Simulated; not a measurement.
## TiCo: single-point calculation

TiCo (2 atoms in the cell), computed with DFT, PBE, plane waves, PAW, spin-polarised.

The structure derives from a Materials Project entry.

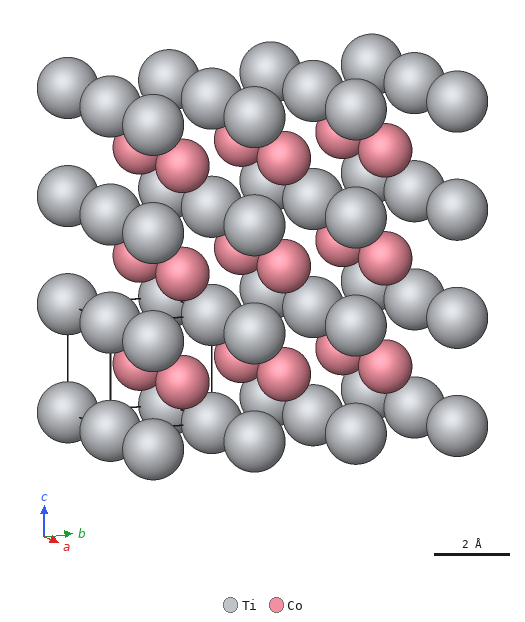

*The input geometry (spheres-only view of the cell of the calculation, repeated 2 × 3 × 3, seen slightly off an axis).*

## Summary

| quantity | value |
| --- | --- |
| outcome | converged |
| space group (tolerance 0.01 Å) | Pm-3m (221) |
| electrons treated | 29 |
| free energy | −7625.8921 eV |
| Fermi energy | 17.548 eV |
| gap on the k-point mesh | none (metallic) |
| net moment of the cell | 0.38 μB |
| integrated absolute moment | 0.60 μB |
| pressure | 7.17 GPa |
| largest force (length of the vector) | under 0.001 eV/Å |
| hardware | 1 thread of AMD EPYC (Zen 3), 64 GiB of memory available, shared host |
| wall time | 2.4 s |
| peak memory | 0.41 GiB |

## Notes

Settings chosen away from the usual ones: volume x 0.960. These settings are looser than, or depart from, a standard set-up, so the numbers are not reference values for this system. The program warns: the cutoff is below the recommended one.

## Input
```yaml
crystal:
  lattice:
    - [2.9373347476, 0.0, 0.0]
    - [0.0, 2.9373347476, 0.0]
    - [0.0, 0.0, 2.9373347476]
  atoms:
    - { symbol: Ti, position: [0.0, 0.0, 0.0] }
    - { symbol: Co, position: [0.5, 0.5, 0.5], spin: 0.37 }
basis:
  ecutwfc: 300
  ecutrho_ratio: 4
kpoints:
  mp_grid: { grid: [6, 6, 6] }
hamiltonian:
  xc: pbe
scf:
  occupations: { method: gaussian, width: 0.05 }
output:
  forces: true
  stress: true
  eigenvalues: true
  populations: true
magnetization:
  spin_polarized: true
```

Run as:
```bash
dft run input.yaml --threads 1 --pin off --max-ram 2560MiB --backend cpu --events-out ev --progress --plain --runs-dir out
```

## Output
```
Warning: basis.ecutwfc = 300 eV is below the records' recommended 420 eV, and the density's cutoff is lower with it unless basis.ecutrho_ratio is high enough to keep the records' density cutoff: compare with a run at a higher cutoff
Warning: basis.ecutrho_ratio = 4 (ecutrho = 1200 eV) is below the records' recommended 1680 eV
Engine: dft, x86_64-unknown-linux-gnu
Pseudopotentials: kind: paw
Pseudopotential: Ti, paw, valence charge 12, recommended cutoff 420 eV (normal), Ti.paw
Pseudopotential: Co, paw, valence charge 17, recommended cutoff 420 eV (normal), Co.paw
Functional definition: PBE
  parameter kappa = 0.804
  parameter beta = 0.06672455060314922
  exchange = pbe_x(kappa = kappa, mu = beta*pi^2/3)
  correlation = pbe_c(beta = beta)
Crystal: 2 atoms, lattice volume = 25.343 Å³
Basis set: ecut = 300 eV, 305 PW (Γ), exchange–correlation on 36×36×36 points (8 copies of the dense FFT grid, shifted against one another)
Bands: 19, of which v1, the nominal top of the filled ones, is band 15 counted from 1 (14 counted from 0)
Symmetry: 48 space group operations
Space group: Pm-3m (ITA 221), of the structure as read, at distance tolerance 2.9e-5 Å
Magnetic group: BNS 221.92 (UNI 1594), of the structure as read, at distance tolerance 2.9e-5 Å
k-points: 20 of 216
Non-local potential: Ti, projectors of the file, l = 0: 3, l = 1: 2, l = 2: 3, l = 3: 1
Non-local potential: Co, projectors of the file, l = 0: 3, l = 1: 2, l = 2: 3, l = 3: 1
PAW form: soft (Blöchl's): semilocal exchange-correlation on the pseudo side does not see the compensation charge
PAW one-centre angular grid: Ti, 590 points (default); XC on 64 Gauss nodes
PAW one-centre angular grid: Co, 590 points (default); XC on 64 Gauss nodes
Initial density: superposition of atomic densities (chi_scale 0.1, normalization cell)
Starting moments: Σ|m| = 0.37 μB on 1 of 2 sites
Initial wavefunctions: pseudopotential atomic-orbital guess
Functional: x = pbe(κ = 0.804, μ = 0.2195149727645171), c = pbe(β = 0.06672455060314922)
SCF iter   1: F=—  HF=-7625.658395 eV  |F-HF|=—  |Δ(HF+E_count)|=         —  Δρ=6.96e-2 (↑6.96e-2 ↓3.64e-2)  dr2=1.65e0  dr2_m=1.27e-1  M=0.060 μB ∫|m|=0.138 μB  β_m=0.30  ethr=3.10e-3  ⟨swp⟩=3.4  Hψ=2833  notcnv=0
Mixer restart at iter 1: flushing history
preconditioner: auto → none  [metal: Δε(μ)=0.012 eV  Ē_g=4.571 eV  σ=0.050 eV  W_gap=0.13  n_scr=6 (ndim 8)  ℏωp=26.6 eV  f_vac=0.000  D(μ)=1.82/eV (n_scr^D=18)  sad-step TF]
SCF iter   2: F=—  HF=-7624.913403 eV  |F-HF|=—  |Δ(HF+E_count)|=   7.45e-1  Δρ=4.48e-2 (↑2.69e-2 ↓4.48e-2)  dr2=1.15e0  dr2_m=1.11e-1  M=0.019 μB ∫|m|=0.073 μB  β_m=0.36  ethr=3.10e-3  ⟨swp⟩=2.1  Hψ=1485  notcnv=0  defer=17
SCF iter   3: F=—  HF=-7625.601359 eV  |F-HF|=—  |Δ(HF+E_count)|=   6.88e-1  Δρ=2.72e-2 (↑1.13e-2 ↓2.72e-2)  dr2=2.54e-1  dr2_m=1.87e-2  M=0.212 μB ∫|m|=0.329 μB  β_m=0.32  ethr=3.10e-3  ⟨swp⟩=2.4  Hψ=1354  notcnv=0  defer=17
SCF iter   4: F=—  HF=-7625.790844 eV  |F-HF|=—  |Δ(HF+E_count)|=         —  Δρ=9.02e-2 (↑6.84e-2 ↓9.02e-2)  dr2=1.49e-1  dr2_m=1.44e0  M=0.865 μB ∫|m|=1.059 μB  β_m=1.00  ethr=8.77e-4  ⟨swp⟩=2.0  Hψ=1223  notcnv=0  defer=17
Mixer restart at iter 4: flushing history
SCF iter   5: F=—  HF=-7626.336171 eV  |F-HF|=—  |Δ(HF+E_count)|=   5.45e-1  Δρ=1.78e-1 (↑5.75e-2 ↓1.78e-1)  dr2=1.12e1  dr2_m=1.04e0  M=0.143 μB ∫|m|=0.425 μB  β_m=0.32  ethr=1.72e-4  ⟨swp⟩=3.6  Hψ=1939  notcnv=0  defer=17
SCF iter   6: F=—  HF=-7626.953483 eV  |F-HF|=—  |Δ(HF+E_count)|=   6.17e-1  Δρ=1.49e-1 (↑1.18e-1 ↓1.49e-1)  dr2=1.43e1  dr2_m=7.04e-2  M=0.824 μB ∫|m|=1.043 μB  β_m=0.23  ethr=1.72e-4  ⟨swp⟩=3.9  Hψ=2277  notcnv=0  defer=21
SCF iter   7: F=—  HF=-7625.868663 eV  |F-HF|=—  |Δ(HF+E_count)|=    1.08e0  Δρ=2.31e-2 (↑2.21e-2 ↓2.31e-2)  dr2=1.37e-2  dr2_m=1.16e-1  M=0.409 μB ∫|m|=0.716 μB  β_m=0.54  ethr=1.72e-4  ⟨swp⟩=3.1  Hψ=2118  notcnv=0  defer=16
SCF iter   8: F=—  HF=-7625.910723 eV  |F-HF|=—  |Δ(HF+E_count)|=   4.21e-2  Δρ=9.20e-3 (↑9.20e-3 ↓7.91e-3)  dr2=6.67e-2  dr2_m=1.48e-3  M=0.392 μB ∫|m|=0.697 μB  β_m=0.43  ethr=4.71e-5  ⟨swp⟩=2.2  Hψ=1774  notcnv=0  defer=17
SCF iter   9: F=—  HF=-7625.893265 eV  |F-HF|=—  |Δ(HF+E_count)|=   1.75e-2  Δρ=5.00e-3 (↑5.00e-3 ↓2.99e-3)  dr2=1.28e-2  dr2_m=1.09e-3  M=0.389 μB ∫|m|=0.675 μB  β_m=0.53  ethr=4.71e-5  ⟨swp⟩=2.0  Hψ=1341  notcnv=0  defer=17
SCF iter  10: F=—  HF=-7625.891852 eV  |F-HF|=—  |Δ(HF+E_count)|=   1.41e-3  Δρ=2.67e-3 (↑2.67e-3 ↓1.57e-3)  dr2=3.11e-3  dr2_m=4.23e-4  M=0.387 μB ∫|m|=0.650 μB  β_m=0.77  ethr=4.40e-5  ⟨swp⟩=2.0  Hψ=987  notcnv=0  defer=17
SCF iter  11: F=—  HF=-7625.892099 eV  |F-HF|=—  |Δ(HF+E_count)|=   2.46e-4  Δρ=9.73e-4 (↑6.46e-4 ↓9.73e-4)  dr2=2.98e-5  dr2_m=1.50e-4  M=0.382 μB ∫|m|=0.613 μB  β_m=0.88  ethr=1.07e-5  ⟨swp⟩=2.1  Hψ=1153  notcnv=0  defer=17
SCF iter  12: F=—  HF=-7625.892089 eV  |F-HF|=—  |Δ(HF+E_count)|=   9.62e-6  Δρ=5.73e-4 (↑4.35e-4 ↓5.73e-4)  dr2=2.06e-4  dr2_m=2.53e-6  M=0.382 μB ∫|m|=0.605 μB  β_m=0.94  ethr=1.03e-7  ⟨swp⟩=2.4  Hψ=1334  notcnv=0  defer=17
SCF iter  13: F=—  HF=-7625.892100 eV  |F-HF|=—  |Δ(HF+E_count)|=   1.14e-5  Δρ=3.37e-4 (↑7.79e-5 ↓3.37e-4)  dr2=3.10e-5  dr2_m=5.79e-6  M=0.381 μB ∫|m|=0.604 μB  β_m=0.87  ethr=1.03e-7  ⟨swp⟩=2.0  Hψ=1023  notcnv=0  defer=17
SCF iter  14: F=—  HF=-7625.892103 eV  |F-HF|=—  |Δ(HF+E_count)|=   2.80e-6  Δρ=7.68e-5 (↑7.32e-5 ↓7.68e-5)  dr2=7.28e-8  dr2_m=1.29e-6  M=0.381 μB ∫|m|=0.604 μB  β_m=0.90  ethr=1.03e-7  ⟨swp⟩=1.9  Hψ=891  notcnv=0  defer=17
SCF iter  15: F=—  HF=-7625.892103 eV  |F-HF|=—  |Δ(HF+E_count)|=   8.84e-8  Δρ=1.37e-5 (↑1.37e-5 ↓1.12e-5)  dr2=1.53e-9  dr2_m=3.55e-8  M=0.382 μB ∫|m|=0.604 μB  β_m=0.95  ethr=2.51e-10  ⟨swp⟩=2.2  Hψ=1289  notcnv=0  defer=17
SCF iter  16: F=—  HF=-7625.892103 eV  |F-HF|=—  |Δ(HF+E_count)|=  5.02e-10  Δρ=2.59e-6 (↑2.11e-6 ↓2.59e-6)  dr2=1.42e-10  dr2_m=1.24e-9  M=0.382 μB ∫|m|=0.604 μB  β_m=0.98  ethr=5.27e-12  ⟨swp⟩=2.0  Hψ=1351  notcnv=0  defer=17
SCF iter  17: F=-7625.892103 eV  HF=-7625.892103 eV  |F-HF|=3.27e-9  |Δ(HF+E_count)|=  2.00e-10  Δρ=2.40e-6 (↑1.68e-6 ↓2.40e-6)  dr2=3.65e-9  dr2_m=3.22e-11  M=0.382 μB ∫|m|=0.604 μB  ethr=1.00e-12  ⟨swp⟩=2.6  Hψ=2349  notcnv=0
SCF 1 converged in 17 iterations: F = -7625.892103 eV  dr2 = 3.65e-9
  greatest PAW one-centre occupation: 1.002 electrons in one spin orbital (limit 2), on the Co atom at site 1 (counted from 0), in its partial waves of l = 1
```

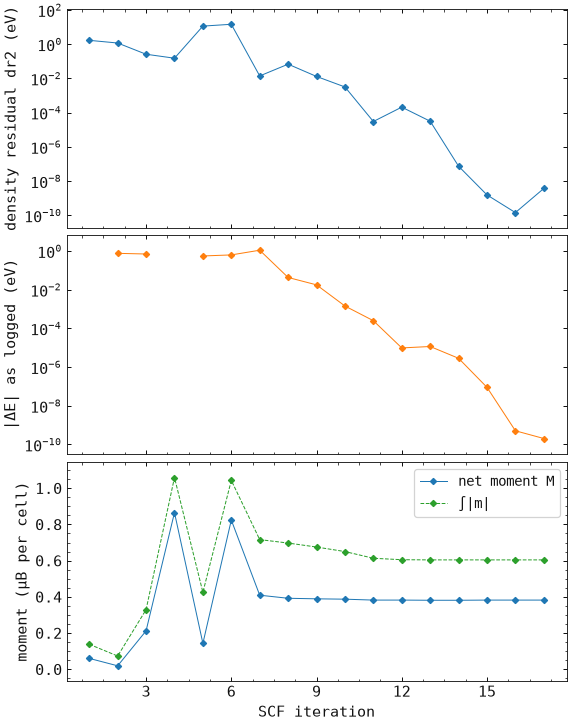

*Convergence of the self-consistent field: density residual dr2, size of the energy change and magnetic moment against the SCF iteration.*

The residual falls unevenly and jumps up by a factor of two or more 4 times on the way down. The net moment goes from 0.1 to 0.4 μB per cell.

```
SCF converged after 17 iterations
Magnetization: 0.3816 μB (14.6908 up, 14.3092 down)
Absolute magnetization: 0.6044 μB (∫|ρ↑−ρ↓|, with the PAW one-centre terms)
Spin contamination: 0.0217 ħ² per cell (⟨S²⟩ above its minimum at these occupations)
Per-site moments (μB) at R_I (Å): [(-0.05873002048749059, 1.0493201857216454), (0.4911604631635205, 1.0493201857216454)]
Free energy (F): -7625.892103 eV
Harris-Foulkes:  -7625.892103 eV  (|F-HF|=3.27e-9)
Internal energy: -7625.889123 eV  (E = F + TS)
E sigma→0 (E₀):  -7625.890613 eV
Entropy (-TS):   -0.002980 eV (-1.490 meV/atom)
Fermi energy:    17.548385 eV
--- Per-component energies (eV) ---
  E_band       = -379.577491
  E_kinetic    = 733.976617
  E_local      = -3803.194066  (includes V_loc(G=0)·N_el)
  E_nonlocal   = 475.242863
  E_hartree    = 1616.545221
  E_xc         = -258.223643
  E_vxc        = -329.481130  (∫ρ·V_xc dr)
  E_paw        = -2576.896455  (= ΣΔE_a)
  E_vpaw       = -689.207004  (= ΣTr[D̂ρ^β])
  E_aug_tail   = -0.001748  (compensation charges beyond the density's cutoff)
  E_ewald      = -3813.337913
  E_smearing   = -0.002980  (= −TS)
  E_closure    = -0.000000  (closes the sum)
  Σ components = -7625.892103   (vs F -7625.892103, Δ=0.00e0)
--- Forces (eV/Å), atoms counted from 1 ---
  atom   1  Ti    -0.00000000    -0.00000000    -0.00000000
  atom   2  Co     0.00000000    -0.00000000     0.00000000
  max |Σ_I F_I| component: 8.51e-29 eV/Å
--- Stress (GPa, compression-positive) ---
        7.170745       0.000000       0.000000
        0.000000       7.170745       0.000000
        0.000000       0.000000       7.170745
  P = ⅓ Tr σ = 7.1707 GPa (71.707 kbar)
--- Band table (eV; the first three rows and the last of 40) ---
  k-point 0 ↑: bands = ["-77.9306", "-41.2323", "-41.2323", "-41.2323", "-39.5519", "-15.6330", "-15.6330", "-15.6330", "9.7334", "13.3547", "13.3547", "15.8227", "15.8227", "15.8227", "18.2659", "18.2659", "20.4061", "20.4061", "20.4061"]
  k-point 1 ↑: bands = ["-77.9208", "-41.2415", "-41.2274", "-41.2274", "-39.5369", "-15.7227", "-15.6235", "-15.6235", "10.2993", "13.6192", "13.6299", "15.7854", "15.7854", "15.9300", "17.9781", "18.3259", "19.7565", "19.7565", "20.3156"]
  k-point 2 ↑: bands = ["-77.9257", "-41.2662", "-41.2281", "-41.2281", "-39.5092", "-15.9025", "-15.6125", "-15.6125", "11.8008", "14.0243", "14.2294", "15.7247", "15.7247", "16.1309", "17.2793", "18.0762", "18.6787", "18.6787", "20.0478"]
  k-point 19 ↓: bands = ["-77.3595", "-40.6966", "-40.6966", "-40.6966", "-39.4938", "-15.9559", "-15.9559", "-15.9559", "15.0927", "15.0927", "15.0927", "15.3072", "15.3072", "15.3072", "17.2728", "17.2728", "20.8184", "20.8184", "25.1942"]
--- Löwdin populations: 2 sites ---
  site symbol       q [e]    m [muB]
     0     Ti     11.8167    -0.0889
     1     Co     16.8573     0.4921
  spilling = 0.011243 (of n_electrons = 29.000000)
```

## File populations.tsv
```
# site	symbol	l	j	q_up	q_dn
# orbitals = lowdin
# n_electrons = 29.000000
# spilling = 0.011243
0	Ti	0_3S	-	0.960942	0.960839
0	Ti	0_4S	-	0.457977	0.467925
0	Ti	1_3P	-	2.995744	2.995921
0	Ti	2_3D	-	1.449219	1.528125
1	Co	0_3S	-	0.988818	0.988975
1	Co	0_4S	-	0.452307	0.432252
1	Co	1_3P	-	2.996378	2.996504
1	Co	2_3D	-	4.237177	3.764852
```
